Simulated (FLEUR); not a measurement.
## A series of single points on Au

System: Au (Fm-3m, 1 atom in the cell).
Method: Kohn-Sham DFT of a periodic cell, RPBE, DFT+U, all-electron, no spin polarisation (FLEUR MaX-R8.1 (later development tree)).

The 5 runs differ only in the geometry, by an even scaling of the cell at fixed fractional positions. The structure derives from an entry of the Crystallography Open Database.

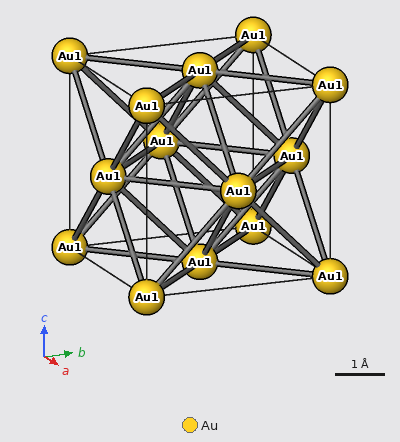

Figure 1. The structure of run 3 (ball-and-stick view of the cell 4 times as large as that of the calculation, set on its symmetry axes, seen slightly off an axis; atoms are numbered from 1 in the order of the input).

**Input of run 3**
```
<?xml version="1.0" encoding="UTF-8" standalone="no"?>
<fleurInput fleurInputVersion="0.39">
   <comment>
      Au                                                                                                  
   </comment>
   <calculationSetup>
      <cutoffs Kmax="4.0" Gmax="20.0" GmaxXC="20.0" numbands="0"/>
      <scfLoop itmax="100" minDistance="0.0002" maxIterBroyd="50" imix="Anderson" alpha="0.05" precondParam="0.0" spinf="2.0" sdNocoIR="T"/>
      <coreElectrons ctail="T" frcor="F" kcrel="0" coretail_lmax="0"/>
      <xcFunctional name="Rpbe" relativisticCorrections="F"/>
      <magnetism jspins="1"/>
      <soc l_soc="F" theta="0.0" phi="0.0" spav="F"/>
      <expertModes spex="0" secvar="F"/>
      <geometryOptimization l_f="F" forcealpha="1.0" forcemix="BFGS" epsdisp="0.00001" epsforce="0.00001"/>
      <ldaU l_linMix="F" mixParam="0.05" spinf="1.0"/>
   </calculationSetup>
   <cell>
      <bzIntegration valenceElectrons="19.0" mode="gauss" fermiSmearingEnergy="0.00183747">
         <kPointListSelection listName="default-1"/>
         <!-- k-points included here -->
         <xi:include xmlns:xi="http://www.w3.org/2001/XInclude" href="kpts.xml"> </xi:include>
      </bzIntegration>
      <!-- symmetry operations included here -->
      <xi:include xmlns:xi="http://www.w3.org/2001/XInclude" href="sym.xml"> </xi:include>
      <bulkLattice scale="1.0000000000">
         <bravaisMatrix>
            <row-1>    0.0000000000000000     3.8455926635609998     3.8455926635609998</row-1>
            <row-2>    3.8455926635609998     0.0000000000000000     3.8455926635609998</row-2>
            <row-3>    3.8455926635609998     3.8455926635609998     0.0000000000000000</row-3>
         </bravaisMatrix>
      </bulkLattice>
   </cell>
   <atomSpecies>
      <species name="Gold (Au)" element="Au" atomicNumber="79">
         <mtSphere radius="2.47" gridPoints="833" logIncrement="0.016"/>
         <atomicCutoffs lmax="7" lnonsphr="5"/>
         <electronConfig flipSpins="F">
            <coreConfig>(1s1/2) (2s1/2) (2p1/2) (2p3/2) (3s1/2) (3p1/2) (3p3/2) (4s1/2) (3d3/2) (3d5/2) (4p1/2) (4p3/2) (4d3/2) (4d5/2) (4f5/2) (4f7/2)</coreConfig>
            <valenceConfig>(5s1/2) (5p1/2) (5p3/2) (6s1/2) (5d3/2) (5d5/2)</valenceConfig>
            <stateOccupation state="(6s1/2)" spinUp="0.500000" spinDown="0.500000"/>
         </electronConfig>
         <energyParameters s="6" p="6" d="5" f="5"/>
         <ldaU l="2" U="6" J="0.9" l_amf="F"/>
         <lo type="SCLO" l="0" n="5" eDeriv="0"/>
         <lo type="SCLO" l="1" n="5" eDeriv="0"/>
         <lo type="SCLO" l="1" n="5" eDeriv="1"/>
         <lo type="SCLO" l="3" n="5" eDeriv="2"/>
      </species>
   </atomSpecies>
   <atomGroups>
      <atomGroup species="Gold (Au)">
         <relPos label="                   1">.0000000000 .0000000000 .0000000000</relPos>
         <force calculate="T" relaxXYZ="TTT"/>
      </atomGroup>
   </atomGroups>
   <output dos="F" band="F" slice="F">
      <checks vchk="F" cdinf="F"/>
      <bandDOS minEnergy="-.5*Htr" maxEnergy="0.5*Htr" sigma="0.015" storeEVData="T"/>
      <vacuumDOS vacdos="F" integ="F" star="F" nstars="0" locx1="0.0" locy1="0.0" locx2="0.0" locy2="0.0" nstm="0" tworkf="0.0"/>
      <unfoldingBand unfoldBand="F" supercellX="1" supercellY="1" supercellZ="1"/>
      <plotting iplot="0" polar="F">
         <plot TwoD="T" vec1="  1.0  0.0  0.0" vec2="  0.0  1.0  0.0" vec3="  0.0  0.0  1.0" zero="  0.0  0.0  0.0" file="plot"/>
      </plotting>
      <chargeDensitySlicing numkpt="0" minEigenval="0.0" maxEigenval="0.0" nnne="0" pallst="F"/>
      <specialOutput eonly="F"/>
      <moessbauerParams electricFieldGradient="T" isomerShift="T" coreHyperfine="T" valenceHyperfine="T"/>
      <magneticCircularDichroism mcd="F" energyLo="-10.0" energyUp="0.0"/>
   </output>
  <!-- We include the file relax.xml here to enable relaxations (see documentation) -->
  <xi:include xmlns:xi="http://www.w3.org/2001/XInclude" href="relax.xml"> <xi:fallback/> </xi:include>
</fleurInput>
```

Command:
```bash
inpgen -f crystal.txt -profile fast; fleur_MPI
```

Lattice vectors (Å) and fractional positions of run 3:
```
   0.000000    2.035000    2.035000
   2.035000    0.000000    2.035000
   2.035000    2.035000    0.000000
Au  0.000000  0.000000  0.000000
```

Run 4 has the same physical settings and fractional positions; its lattice vectors (Å) are:
```
   0.000000    2.061779    2.061779
   2.061779    0.000000    2.061779
   2.061779    2.061779    0.000000
```

**Results, with one run withheld**

```tsv
run	volume per atom (Å³)	free energy per atom, from the lowest run given (meV)
1	15.843	191.82
2	16.181	138.37
3	16.855	60.34
4	17.529	?
5	17.866	0.00
```

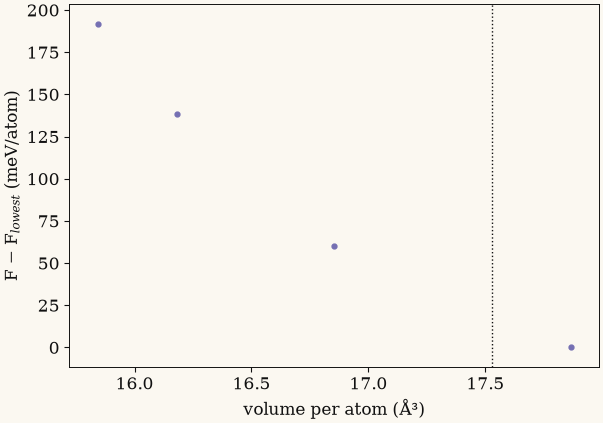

Figure 2. Free energy per atom of the runs given; the dotted line marks run 4.

What should run 4 give?

A quadratic polynomial in V^(−2/3) (the Birch–Murnaghan form), fitted to the 4 runs given, misses them by at most 0.20 meV per atom. With x = V^(−2/3) − 0.15332 Å⁻², it reads F = 79.683 + 17188 x + 8.2932e+05 x² (meV per atom). At run 4 it gives 13.36 meV per atom, and the run itself gives 13.76. The fit has no minimum inside this range.

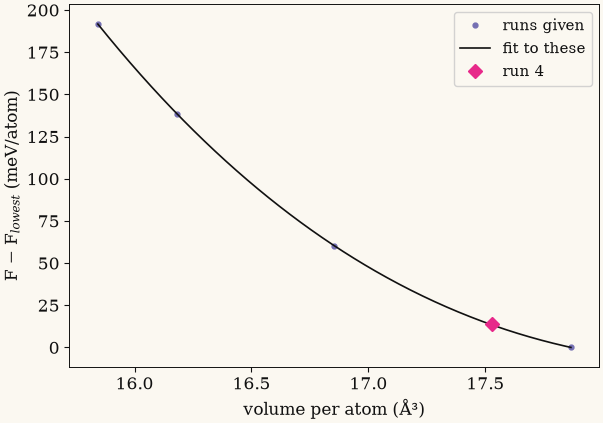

Figure 3. The fit and the withheld run.

**Output (run 4)**
```
Welcome to FLEUR        (www.flapw.de)
      MaX-Release 8.1          (www.max-centre.eu)

 ========== k-point set info ==========
 Selected k-point list: default-1
 k-point list type: mesh
 11 x 11 x 11
 Number of k points: 56

 ------------Calculation Setup---------------------------
 Number of MPI-tasks      :            1
 Number of PE/node        :            1
 Number of OMP-threads    :            1
 Most efficient MPI parallelization for:
           1           2           4           7           8          14          28          56
 Additional eigenvalue parallelization possible
 Number of basis functions:          166
 Approximate size of matrices (H+S) per k-point:         0.000 GB
 --------------------------------------------------------
 no density matrix found ... skipping LDA+U
 Reset of history

 Iteration:     1   Distance:      16.26394602 me/bohr^3

 Iteration:     2   Distance:      11.53276709 me/bohr^3

 Iteration:     3   Distance:      10.71885730 me/bohr^3

 Iteration:     4   Distance:       4.68530677 me/bohr^3

 Iteration:     5   Distance:       0.97923107 me/bohr^3

 Iteration:     6   Distance:       0.98146312 me/bohr^3

 Iteration:     7   Distance:       0.11177504 me/bohr^3

 Iteration:     8   Distance:       0.04656720 me/bohr^3

 Iteration:     9   Distance:       0.01251852 me/bohr^3

 Iteration:    10   Distance:       0.00130057 me/bohr^3

 Iteration:    11   Distance:       0.00095434 me/bohr^3

 Iteration:    12   Distance:       0.00016599 me/bohr^3

 ********************************************************************
 Run finished successfully
 Stop message:
   all done
 ********************************************************************
```

Notes: Spin–orbit coupling is left out, which matters for Au.

Timing: 5 timed runs behind this (RPBE+U equation of state) needed 8.8 to 9.7 s of wall time each (median 9.2 s), on one thread of Arm Neoverse V1. The hosts were shared with other jobs, which can slow a run.
